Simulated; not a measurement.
**V_O (site 2) (+2) in a 64-atom cell of LiLaO2 (P2_1/c)**

Wanted: the geometry of V_O (site 2) at charge +2 in LiLaO2 (P2_1/c), and the states that it brings. We take a cell of 64 host atoms with 1 O taken out.

Main program and level: unnamed code; plane-wave PAW DFT, PBEsol; relaxation and single points of a defect supercell at fixed charge in a uniform background.

### 1. Set-up

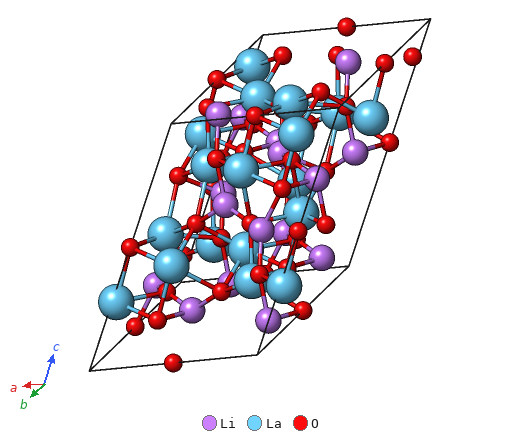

The starting structure, seen from a free direction (lithium purple, lanthanum blue, oxygen red). Bonds to atoms that aren't drawn are left out. Some periodic images of atoms are drawn too.

The cell holds 63 atoms: 16 Li, 16 La and 31 O. Its edges and angles: a = 10.981 Å, b = 9.563 Å, c = 10.981 Å, α = 111.2°, β = 111.8°, γ = 111.1°. It derives from LiLaO2 (space group P2_1/c). Nearest the centre at fractional (0.388, 0.303, 0.175): Li14 at 2.13 Å, Li1 at 2.13 Å, La18 at 2.46 Å, La29 at 2.48 Å, La28 at 2.53 Å, La21 at 2.54 Å, O33 at 2.92 Å, O36 at 2.92 Å. The cell carries charge +2.

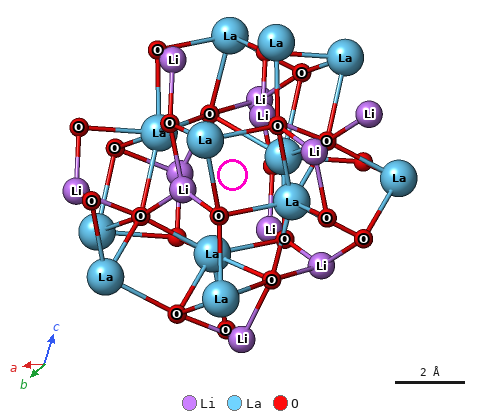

The atoms within 5 Å of the centre. A ring marks the centre wherever it is empty.

Known beforehand: the electronic dielectric constant, (4.50, 4.58, 4.51), and the static one, principal values (19.87, 20.07, 24.42), from a response run on this crystal (DFPT, PBEsol) at that run's own cell.

The cell's shortest repeat is 9.6 Å.

### 2. Relaxation, PBEsol

Each atom starts 0.05 Å or so off its site in a random direction. Forces are taken at one point at (¼, ¼, ¼). The cell holds 2 electrons fewer than the neutral one, with a uniform background that keeps it neutral on the whole.

Contents of qp2.relax/input.yaml:

```yaml
crystal:
  lattice:
    - [-7.10172383, 6.15869257, 5.67639954]
    - [4.55785073, -6.15869257, 5.72242795]
    - [7.10172383, 6.15869257, -5.67639954]
  atoms:
    - { symbol: Li, position: [0.33570452, 0.3238903, 0.34722589] }
    - { symbol: Li, position: [0.33570452, 0.8238903, 0.84722589] }
    - { symbol: Li, position: [0.83570452, 0.3238903, 0.84722589] }
    - { symbol: Li, position: [0.83570452, 0.8238903, 0.34722589] }
    - { symbol: Li, position: [0.02333559, 0.4261097, 0.26181421] }
    - { symbol: Li, position: [0.02333559, 0.9261097, 0.76181421] }
    - { symbol: Li, position: [0.52333559, 0.4261097, 0.76181421] }
    - { symbol: Li, position: [0.52333559, 0.9261097, 0.26181421] }
    - { symbol: Li, position: [0.16429548, 0.1761097, 0.65277411] }
    - { symbol: Li, position: [0.16429548, 0.6761097, 0.15277411] }
    - { symbol: Li, position: [0.66429548, 0.1761097, 0.15277411] }
    - { symbol: Li, position: [0.66429548, 0.6761097, 0.65277411] }
    - { symbol: Li, position: [0.47666441, 0.0738903, 0.73818579] }
    - { symbol: Li, position: [0.47666441, 0.5738903, 0.23818579] }
    - { symbol: Li, position: [0.97666441, 0.0738903, 0.23818579] }
    - { symbol: Li, position: [0.97666441, 0.5738903, 0.73818579] }
    - { symbol: La, position: [0.31346854, 0.49787746, 0.61403179] }
    - { symbol: La, position: [0.31346854, 0.99787746, 0.11403179] }
    - { symbol: La, position: [0.81346854, 0.49787746, 0.11403179] }
    - { symbol: La, position: [0.81346854, 0.99787746, 0.61403179] }
    - { symbol: La, position: [0.11615433, 0.25212254, 0.06559107] }
    - { symbol: La, position: [0.11615433, 0.75212254, 0.56559107] }
    - { symbol: La, position: [0.61615433, 0.25212254, 0.56559107] }
    - { symbol: La, position: [0.61615433, 0.75212254, 0.06559107] }
    - { symbol: La, position: [0.18653146, 0.00212254, 0.38596821] }
    - { symbol: La, position: [0.18653146, 0.50212254, 0.88596821] }
    - { symbol: La, position: [0.68653146, 0.00212254, 0.88596821] }
    - { symbol: La, position: [0.68653146, 0.50212254, 0.38596821] }
    - { symbol: La, position: [0.38384567, 0.24787746, 0.93440893] }
    - { symbol: La, position: [0.38384567, 0.74787746, 0.43440893] }
    - { symbol: La, position: [0.88384567, 0.24787746, 0.43440893] }
    - { symbol: La, position: [0.88384567, 0.74787746, 0.93440893] }
    - { symbol: O, position: [0.12729314, 0.05250471, 0.16469353] }
    - { symbol: O, position: [0.12729314, 0.55250471, 0.66469353] }
    - { symbol: O, position: [0.62729314, 0.05250471, 0.66469353] }
    - { symbol: O, position: [0.62729314, 0.55250471, 0.16469353] }
    - { symbol: O, position: [0.11218881, 0.19749529, 0.82478842] }
    - { symbol: O, position: [0.11218881, 0.69749529, 0.32478842] }
    - { symbol: O, position: [0.61218881, 0.19749529, 0.32478842] }
    - { symbol: O, position: [0.61218881, 0.69749529, 0.82478842] }
    - { symbol: O, position: [0.37270686, 0.44749529, 0.83530647] }
    - { symbol: O, position: [0.37270686, 0.94749529, 0.33530647] }
    - { symbol: O, position: [0.87270686, 0.44749529, 0.33530647] }
    - { symbol: O, position: [0.87270686, 0.94749529, 0.83530647] }
    - { symbol: O, position: [0.38781119, 0.80250471, 0.67521158] }
    - { symbol: O, position: [0.88781119, 0.30250471, 0.67521158] }
    - { symbol: O, position: [0.88781119, 0.80250471, 0.17521158] }
    - { symbol: O, position: [0.08328271, 0.18499896, 0.47130777] }
    - { symbol: O, position: [0.08328271, 0.68499896, 0.97130777] }
    - { symbol: O, position: [0.58328271, 0.18499896, 0.97130777] }
    - { symbol: O, position: [0.58328271, 0.68499896, 0.47130777] }
    - { symbol: O, position: [0.28630881, 0.06500104, 0.64828375] }
    - { symbol: O, position: [0.28630881, 0.56500104, 0.14828375] }
    - { symbol: O, position: [0.78630881, 0.06500104, 0.14828375] }
    - { symbol: O, position: [0.78630881, 0.56500104, 0.64828375] }
    - { symbol: O, position: [0.41671729, 0.31500104, 0.52869223] }
    - { symbol: O, position: [0.41671729, 0.81500104, 0.02869223] }
    - { symbol: O, position: [0.91671729, 0.31500104, 0.02869223] }
    - { symbol: O, position: [0.91671729, 0.81500104, 0.52869223] }
    - { symbol: O, position: [0.21369119, 0.43499896, 0.35171625] }
    - { symbol: O, position: [0.21369119, 0.93499896, 0.85171625] }
    - { symbol: O, position: [0.71369119, 0.43499896, 0.85171625] }
    - { symbol: O, position: [0.71369119, 0.93499896, 0.35171625] }
  host:
    repeats: [1, 1, 1]
    atoms:
      - { symbol: Li, position: [0.33570452, 0.3238903, 0.34722589] }
      - { symbol: Li, position: [0.33570452, 0.8238903, 0.84722589] }
      # ... 62 more atoms of the perfect host
total_charge: 2
basis:
  ecutwfc: 420
  xc_grid: 2
hamiltonian:
  xc: pbesol
kpoints:
  mp_grid: { grid: [1, 1, 1], shift: [0.25, 0.25, 0.25] }
scf:
  occupations: { method: fixed }
  max_iter: 80
output:
  forces: true
  charged_corrections:
    epsilon: [4.5, 4.58, 4.51]
    static_epsilon: [[20.94, 0.0, 1.74], [0.0, 19.87, 0.0], [1.74, 0.0, 23.55]]
    defect_position: [0.387811, 0.302505, 0.175212]
relax:
  f_tol: 0.02
  max_steps: 80
  random_displacement: { amplitude: 0.05, seed: 8612 }
checkpoint:
  write: "../qp2.relax.run"
  compress: false
  write_wavefunctions: true
  write_every: 100000
```

Launch:

```
> dft run input.yaml --threads 4 --pin off --max-ram 7536MiB --backend cpu --events-out ev --progress --plain --runs-dir out
```

Numbers of over 12 decimals in the logs are rounded to 6 here.

What it wrote:

```text
[... repeated set-up lines and file paths are left out, and long positions are rounded to six places ...]
Engine: dft, x86_64-unknown-linux-gnu
Pseudopotentials: kind: paw
Pseudopotential: Li, paw, valence charge 3, recommended cutoff 420 eV (normal), Li.paw
Pseudopotential: La, paw, valence charge 11, recommended cutoff 420 eV (normal), La.paw
Pseudopotential: O, paw, valence charge 6, recommended cutoff 420 eV (normal), O.paw
Functional definition: PBEsol
  exchange = pbesol_x
  correlation = pbesol_c
Crystal: 63 atoms, lattice volume = 819.245 Å³
Basis set: ecut = 420 eV, 16015 PW (Γ), exchange–correlation on 150×128×150 points (8 copies of the dense FFT grid, shifted against one another)
Bands: 267, of which v1, the nominal top of the filled ones, is band 204 counted from 1 (203 counted from 0)
Symmetry: 1 space group operations
k-points: 1
Non-local potential: Li, projectors of the file, l = 0: 3, l = 1: 2, l = 2: 1
Non-local potential: La, projectors of the file, l = 0: 3, l = 1: 2, l = 2: 2, l = 3: 3
Non-local potential: O, projectors of the file, l = 0: 2, l = 1: 2, l = 2: 1
PAW form: soft (Blöchl's): semilocal exchange-correlation on the pseudo side does not see the compensation charge
PAW frozen core: La, regenerated for the run's functional, and the local potential with it (the file was generated under x = pbe(κ = 0.804, μ = 0.219515), c = pbe(β = 0.066725))
PAW frozen core: O, regenerated for the run's functional, and the local potential with it (the file was generated under x = pbe(κ = 0.804, μ = 0.219515), c = pbe(β = 0.066725))
PAW one-centre angular grid: Li, 110 points (default); XC on 64 Gauss nodes
PAW one-centre angular grid: La, 590 points (default); XC on 64 Gauss nodes
PAW one-centre angular grid: O, 110 points (default); XC on 64 Gauss nodes
Initial density: superposition of atomic densities (neutral atoms scaled as one to the charged cell's electrons: chi_scale 0, normalization atom), corrected by the library's trained network
Initial wavefunctions: pseudopotential atomic-orbital guess
Functional: x = pbesol(κ = 0.804, μ = 0.123457), c = pbesol(β = 0.046)
SCF iter   1: F=—  HF=-119333.160040 eV  |F-HF|=—  |Δ(HF+E_count)|=         —  Δρ=8.96e-3  dr2=3.96e0  ethr=1.77e-3  ⟨swp⟩=4.0  Hψ=918  notcnv=0  defer=59
preconditioner: auto → Resta (q_TF=auto, 2.429 Å⁻¹)  ε∞=5.0  [insulator: Δε(μ)=2.442 eV  Ē_g=12.098 eV  n_scr=194 (ndim 8)  ℏωp=24.1 eV  f_vac=0.000  ε∞_Penn≈5.0]
SCF iter   2: F=—  HF=-119332.371748 eV  |F-HF|=—  |Δ(HF+E_count)|=   7.88e-1  Δρ=5.55e-3  dr2=1.33e0  ethr=9.71e-4  ⟨swp⟩=3.0  Hψ=283  notcnv=0  defer=60
SCF iter   3: F=—  HF=-119332.067694 eV  |F-HF|=—  |Δ(HF+E_count)|=   3.04e-1  Δρ=5.09e-3  dr2=2.06e-1  ethr=3.27e-4  ⟨swp⟩=4.0  Hψ=359  notcnv=0  defer=60
SCF iter   4: F=—  HF=-119332.029929 eV  |F-HF|=—  |Δ(HF+E_count)|=   3.78e-2  Δρ=1.92e-3  dr2=3.36e-2  ethr=5.04e-5  ⟨swp⟩=3.0  Hψ=437  notcnv=0  defer=61
SCF iter   5: F=—  HF=-119332.025628 eV  |F-HF|=—  |Δ(HF+E_count)|=   4.30e-3  Δρ=5.49e-4  dr2=4.84e-3  ethr=8.23e-6  ⟨swp⟩=3.0  Hψ=304  notcnv=0  defer=61
SCF iter   6: F=—  HF=-119332.025667 eV  |F-HF|=—  |Δ(HF+E_count)|=   3.87e-5  Δρ=3.27e-4  dr2=1.01e-3  ethr=1.19e-6  ⟨swp⟩=2.0  Hψ=351  notcnv=0  defer=61
SCF iter   7: F=—  HF=-119332.025564 eV  |F-HF|=—  |Δ(HF+E_count)|=   1.03e-4  Δρ=9.16e-5  dr2=5.72e-5  ethr=2.48e-7  ⟨swp⟩=2.0  Hψ=362  notcnv=0  defer=61
SCF iter   8: F=-119332.025573 eV  HF=-119332.025575 eV  |F-HF|=1.33e-6  |Δ(HF+E_count)|=   1.09e-5  Δρ=2.23e-5  dr2=5.64e-6  ethr=2.45e-9  ⟨swp⟩=5.0  Hψ=884  notcnv=0
SCF 1 converged in 8 iterations: F = -119332.025573 eV  dr2 = 5.64e-6
  greatest PAW one-centre occupation: 1.000 electrons in one spin orbital (limit 2), on the Li atom at site 4 (counted from 0), in its partial waves of l = 0
relax step   1: F+E_penalty+E_count = -119332.02557343 eV  Δ(F+E_penalty+E_count) = +0.000e0 eV  max|allowed force component| = 2.274e0 eV/Å  Δτ_max = 0.0000 Å  (8 SCF iters, dr2 threshold 1.00e-5 eV, accepted)
[... the SCF cycles and remarks between the steps are left out from here to the last step ...]
relax step   2: F+E_penalty+E_count = -119333.93617449 eV  Δ(F+E_penalty+E_count) = -1.911e0 eV  max|allowed force component| = 8.035e-1 eV/Å  Δτ_max = 0.1950 Å  (8 SCF iters, dr2 threshold 1.00e-4 eV, accepted)
relax step   3: F+E_penalty+E_count = -119334.31796499 eV  Δ(F+E_penalty+E_count) = -3.818e-1 eV  max|allowed force component| = 4.407e-1 eV/Å  Δτ_max = 0.2000 Å  (6 SCF iters, dr2 threshold 4.04e-5 eV, accepted)
relax step   4: F+E_penalty+E_count = -119334.52878042 eV  Δ(F+E_penalty+E_count) = -2.108e-1 eV  max|allowed force component| = 2.872e-1 eV/Å  Δτ_max = 0.1268 Å  (7 SCF iters, dr2 threshold 2.42e-5 eV, accepted)
relax step   5: F+E_penalty+E_count = -119334.60784914 eV  Δ(F+E_penalty+E_count) = -7.907e-2 eV  max|allowed force component| = 1.980e-1 eV/Å  Δτ_max = 0.2000 Å  (7 SCF iters, dr2 threshold 2.48e-5 eV, accepted)
relax step   6: F+E_penalty+E_count = -119334.63621585 eV  Δ(F+E_penalty+E_count) = -2.837e-2 eV  max|allowed force component| = 9.341e-2 eV/Å  Δτ_max = 0.1240 Å  (7 SCF iters, dr2 threshold 1.66e-5 eV, accepted)
relax step   7: F+E_penalty+E_count = -119334.64425256 eV  Δ(F+E_penalty+E_count) = -8.037e-3 eV  max|allowed force component| = 4.144e-2 eV/Å  Δτ_max = 0.0376 Å  (6 SCF iters, dr2 threshold 1.94e-6 eV, accepted)
relax step   8: F+E_penalty+E_count = -119334.64687836 eV  Δ(F+E_penalty+E_count) = -2.626e-3 eV  max|allowed force component| = 2.614e-2 eV/Å  Δτ_max = 0.0151 Å  (7 SCF iters, accepted)
relax step   9: F+E_penalty+E_count = -119334.64822624 eV  Δ(F+E_penalty+E_count) = -1.348e-3 eV  max|allowed force component| = 1.652e-2 eV/Å  Δτ_max = 0.0202 Å  (7 SCF iters, accepted)
SCF iter   1: F=—  HF=-119334.649933 eV  |F-HF|=—  |Δ(HF+E_count)|=         —  Δρ=7.07e-4  dr2=3.94e-3  ethr=1.09e-5  ⟨swp⟩=5.0  Hψ=541  notcnv=0  defer=61
SCF iter   2: F=—  HF=-119334.649516 eV  |F-HF|=—  |Δ(HF+E_count)|=   4.17e-4  Δρ=3.93e-4  dr2=1.38e-3  ethr=9.66e-7  ⟨swp⟩=1.0  Hψ=275  notcnv=0  defer=61
SCF iter   3: F=—  HF=-119334.649353 eV  |F-HF|=—  |Δ(HF+E_count)|=   1.63e-4  Δρ=2.63e-4  dr2=5.27e-4  ethr=3.38e-7  ⟨swp⟩=2.0  Hψ=416  notcnv=0  defer=54
SCF iter   4: F=—  HF=-119334.649236 eV  |F-HF|=—  |Δ(HF+E_count)|=   1.17e-4  Δρ=4.76e-5  dr2=1.68e-5  ethr=1.29e-7  ⟨swp⟩=2.0  Hψ=369  notcnv=0  defer=54
SCF iter   5: F=—  HF=-119334.649274 eV  |F-HF|=—  |Δ(HF+E_count)|=   3.79e-5  Δρ=1.54e-5  dr2=1.85e-6  ethr=4.12e-9  ⟨swp⟩=2.0  Hψ=416  notcnv=0  defer=54
SCF iter   6: F=—  HF=-119334.649274 eV  |F-HF|=—  |Δ(HF+E_count)|=   4.66e-7  Δρ=1.22e-5  dr2=1.04e-6  ethr=4.53e-10  ⟨swp⟩=2.0  Hψ=416  notcnv=0  defer=54
SCF iter   7: F=-119334.649274 eV  HF=-119334.649274 eV  |F-HF|=1.24e-8  |Δ(HF+E_count)|=   1.48e-7  Δρ=2.00e-6  dr2=2.66e-8  ethr=2.45e-11  ⟨swp⟩=3.0  Hψ=1019  notcnv=0
SCF 10 converged in 7 iterations: F = -119334.649274 eV  dr2 = 2.66e-8
relax step  10: F+E_penalty+E_count = -119334.64927419 eV  Δ(F+E_penalty+E_count) = -1.048e-3 eV  max|allowed force component| = 1.816e-2 eV/Å  Δτ_max = 0.0327 Å  (7 SCF iters, accepted)
NSCF: frozen V_eff on 1 k-points
the band table was solved once a step of the walk had ended and its energy, with any forces and stress, was formed, with the checks that follow a solve (1385 applications of the Hamiltonian). They found nothing against the state; [...]
SCF converged after 7 iterations
Free energy (F): -119334.649274 eV
Harris-Foulkes:  -119334.649274 eV  (|F-HF|=1.24e-8)
Internal energy: -119334.649274 eV  (E = F + TS)
E sigma→0 (E₀):  -119334.649274 eV
Fermi energy:    8.462370 eV
--- Per-component energies (eV) ---
  E_band       = -1317.357595
  E_kinetic    = 8868.205360
  E_local      = -16270.187236  (includes V_loc(G=0)·N_el)
  E_nonlocal   = 2531.192299
  E_hartree    = 5701.379144
  E_xc         = -4668.440102
  E_vxc        = -5509.637533  (∫ρ·V_xc dr)
  E_paw        = -90299.819993  (= ΣΔE_a)
  E_vpaw       = -2339.765212  (= ΣTr[D̂ρ^β])
  E_aug_tail   = 0.074977  (compensation charges beyond the density's cutoff)
  E_ewald      = -25200.859800
  E_core_change = 3.806076  (= ΣΔE_core)
  E_smearing   = -0.000000  (= −TS)
  E_closure    = 0.000000  (closes the sum)
  E_deformation_potential = 41.003001  (in the stress; not in F)
  Σ components = -119334.649274   (vs F -119334.649274, Δ=0.00e0)
--- Forces (eV/Å), atoms counted from 1 ---
  atom   1  Li     0.00252671    -0.00359840     0.00236305
  atom   2  Li    -0.00063351     0.00276360    -0.00327770
  [... 11 atoms left out ...]
  atom  14  Li    -0.00605779     0.01110432    -0.00579152
  [... 3 atoms left out ...]
  atom  18  La    -0.00492573     0.00093118     0.00409723
  [... 2 atoms left out ...]
  atom  21  La     0.00107520     0.00004656    -0.01816369
  [... 6 atoms left out ...]
  atom  28  La     0.00104194    -0.00259775    -0.00137281
  atom  29  La     0.00427574     0.00042421     0.00221913
  [... 3 atoms left out ...]
  atom  33  O      0.00215476    -0.00318692     0.00124857
  [... 2 atoms left out ...]
  atom  36  O      0.00201869    -0.00319326    -0.00016986
  [... 14 atoms left out ...]
  atom  51  O     -0.00574924     0.00486429    -0.00404600
  [... 9 atoms left out ...]
  atom  61  O     -0.00547278    -0.00340530    -0.00838823
  [... 2 atoms left out ...]
  max |Σ_I F_I| component: 1.99e-5 eV/Å
--- Charged-cell corrections in eV (Makov–Payne, q = +2.000 e, ε = [[20.940, 0.000, 1.740], [0.000, 19.870, 0.000], [1.740, 0.000, 23.550]]) ---
  F (periodic)     = -119334.649274  (uncorrected; the corrections below are reported, never added to it)
  E_corr1          = +0.413392  (monopole, q²α_M/2ε̄L, of the cell on which ε is isotropic)
  F Makov-Payne    = -119334.235882  (F + E_corr1; no measured alignment; for a localised charge, not one spread in a band: unchecked)
  no potential alignment in this run, which stands beside a crystal: run the host's input off dft write-host-input, and read the two finished runs by dft place-levels (neither reads a slab, a wire or a sheet, whose cell leaves a vacuum)
--- Band table (eV) ---
  k-point 0: bands = ["-34.1227", "-34.1076", "-34.0776", "-34.0531", [... 259 left out ...] "13.9475", "13.9558", "13.9683", "13.9755"]
--- Relaxed structure (10 steps of the walk, 10 accepted, 0 SCFs on fresh bases) ---
  F+E_penalty+E_count = -119334.64927419 eV   max|allowed force component| = 1.816e-2 eV/Å
  atoms:
    - { symbol: Li, position: [0.312084, 0.310149, 0.354444] }
    - { symbol: Li, position: [0.353139, 0.843725, 0.857412] }
    [... 11 atoms left out ...]
    - { symbol: Li, position: [0.525560, 0.648648, 0.260381] }
    [... 3 atoms left out ...]
    - { symbol: La, position: [0.309438, 0.977725, 0.108497] }
    [... 2 atoms left out ...]
    - { symbol: La, position: [0.108804, 0.258244, 0.064208] }
    [... 6 atoms left out ...]
    - { symbol: La, position: [0.710778, 0.527420, 0.402426] }
    - { symbol: La, position: [0.385883, 0.247962, 0.918057] }
    [... 3 atoms left out ...]
    - { symbol: O, position: [0.146940, 0.068359, 0.164918] }
    [... 2 atoms left out ...]
    - { symbol: O, position: [0.614880, 0.536209, 0.163676] }
    [... 14 atoms left out ...]
    - { symbol: O, position: [0.581723, 0.673302, 0.463235] }
    [... 9 atoms left out ...]
    - { symbol: O, position: [0.227305, 0.953456, 0.864441] }
    [... 2 atoms left out ...]
```

Run time: 2 min. Hardware: 4 threads of Intel Xeon Platinum 8259CL at 2.50GHz (Skylake/Cascade Lake), shared host; peak memory 1.6 GiB.

Step by step:

```tsv
step	energy less that of the first step (eV)	largest force component (eV/Å)
1	0.0000	2.2743
2	-1.9106	0.8035
3	-2.2924	0.4407
4	-2.5032	0.2872
5	-2.5823	0.1980
6	-2.6106	0.0934
7	-2.6187	0.0414
8	-2.6213	0.0261
9	-2.6227	0.0165
10	-2.6237	0.0182
```

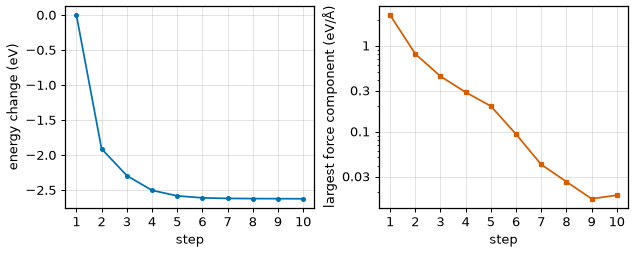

Energy and largest force along the relaxation.

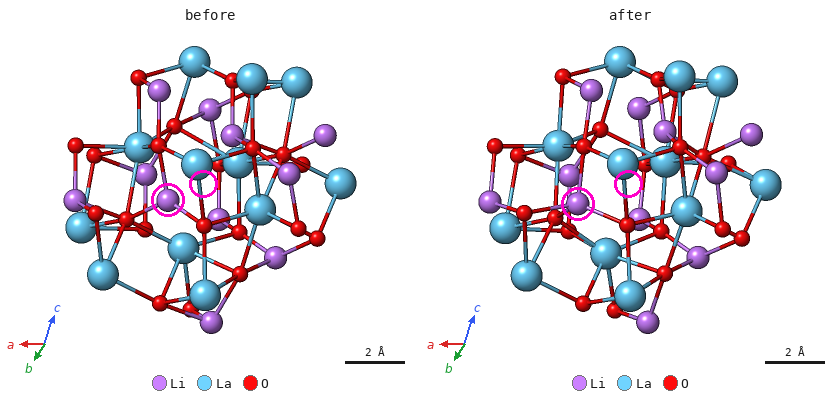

Before and after: the atoms that start within 5 Å of the centre. Li14, which moves most, is ringed if it is among them. A ring with no atom in it marks the empty centre.

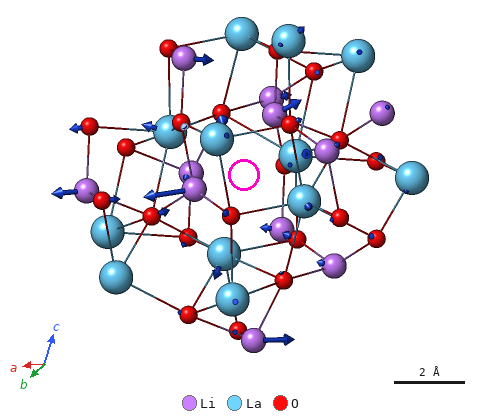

Displacements in the relaxation from the typed sites near the centre, exaggerated, the mean shift taken out; the longest in the cell stands for 0.59 Å. A ring marks the centre wherever it is empty.

The atoms that moved most (Å, from the sites as typed, ahead of the random displacement, the mean shift of all atoms taken out):

```tsv
atom	dx	dy	dz	length
Li14	0.148	-0.027	0.575	0.594
Li9	-0.116	-0.039	-0.420	0.437
Li4	0.110	0.000	0.355	0.372
Li1	0.153	-0.020	-0.258	0.301
Li12	-0.071	-0.058	-0.258	0.274
La28	0.057	0.091	0.184	0.213
O39	0.085	-0.190	0.041	0.213
O33	-0.069	0.021	0.196	0.209
```

The largest force component ends at 0.0182 eV/Å, within the tolerance of 0.02 eV/Å. The energy fell by 2.62 eV, counted from the randomly displaced start.

The atoms nearest to the centre after the run:

```tsv
atom	distance (Å)
Li1	2.393
La18	2.623
La21	2.641
La29	2.670
Li14	2.687
O33	2.711
La28	2.736
O36	2.767
```

(Part 1 of 2 ends here.)

[Logs are printed without paths, hosts, clocks, repeated set-up lines and the standing remarks that a program may print on its own settings, such as how far it seeks lower states.]

[Hosts, paths, dates, database ids (printed as entryN), source tags and the programs' standing remarks are cut or masked in the printed files.]

[A defect's name tells the site on which it was built; relaxed atoms can leave that site.]

[For some hosts the program warned that the k-mesh of the response run may be too coarse for force constants and the static dielectric constant; such warnings are not shown here.]
